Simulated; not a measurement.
# Image charges in a defect calculation: Ge_Al in AlH₃

Ge on an Al site (Ge_Al) in AlH₃ (Fd3̄m), in a supercell of 128 atoms, by LDA. The same total energies are turned into formation energies twice: with the image charges screened by the host's static dielectric constant, and with the electronic dielectric constant.

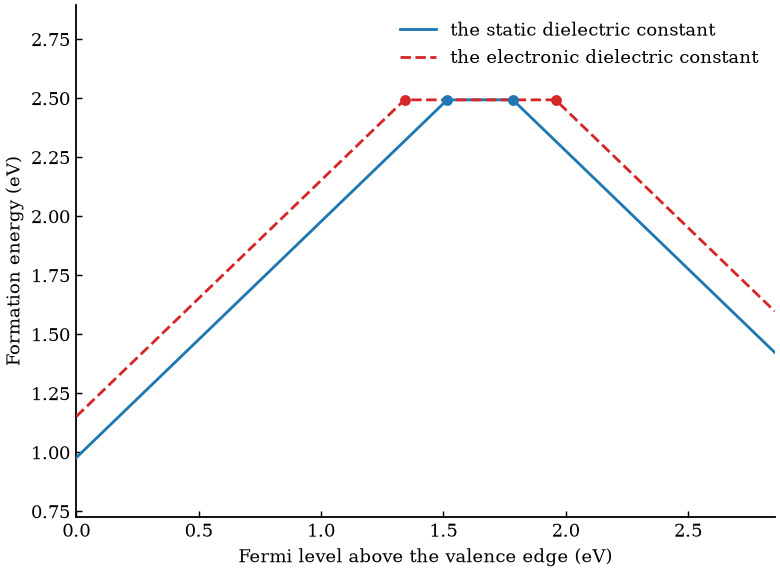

| charge state | static dielectric constant (eV) | the electronic dielectric constant (eV) | difference (eV) |
| --- | --- | --- | --- |
| +1 | 0.98 | 1.15 | 0.17 |
| 0 | 2.49 | 2.49 | 0.00 |
| −1 | 4.28 | 4.45 | 0.17 |

The ions were relaxed, so their share of the screening is missing; the state −1 shifts up by 0.17 eV, while the neutral one stays. ε(+1/0) moves from 1.52 to 1.34 eV above the valence edge. Energies are for the Fermi level at the valence edge, with pure elements as references.

Measured cost of this study's runs, whether or not they are used above, all on 2 threads of Arm Neoverse V2, shared host:

| run | level | formula | atoms | charge | k-mesh | cutoff | wall time |
| --- | --- | --- | --- | --- | --- | --- | --- |
| cell relaxation | LDA | AlH3 | 16 | 0 | 6×6×6 | 420 eV | 4.8 s |
| DFPT phonons | LDA | AlH3 | 16 | 0 | 5×5×5 | 420 eV | 88 s |
| relaxation of atoms | LDA | Al31GeH96 | 128 | -1 | 1×1×1 | 420 eV | 60 s |
| relaxation of atoms | LDA, spin-polarised | Al31GeH96 | 128 | 0 | 1×1×1 | 420 eV | 94 s |
| relaxation of atoms | LDA | Al31GeH96 | 128 | +1 | 1×1×1 | 420 eV | 54 s |
| relaxation of atoms | LDA | AlH3 | 16 | 0 | 2×2×2 | 420 eV | 0.97 s |
| SCF | LDA | Al31GeH96 | 128 | -1 | 1×1×1 | 420 eV | 24 s |
| SCF and fields at the nuclei | LDA, spin-polarised | Al31GeH96 | 128 | 0 | 1×1×1 | 420 eV | 63 s |
| SCF | LDA | Al31GeH96 | 128 | +1 | 1×1×1 | 420 eV | 25 s |
| SCF and bands | LDA | AlH3 | 16 | 0 | 2×2×2 | 420 eV | 4.9 s |
| place-levels (post-processing) | LDA | Al31GeH96 | 128 | 0 | – | – | 0.21 s |
| place-levels (post-processing) (altered settings) | LDA | Al31GeH96 | 128 | 0 | – | – | 0.2 s |

Each time is that of one step. Some steps read the files of earlier runs, which need not all be listed here.
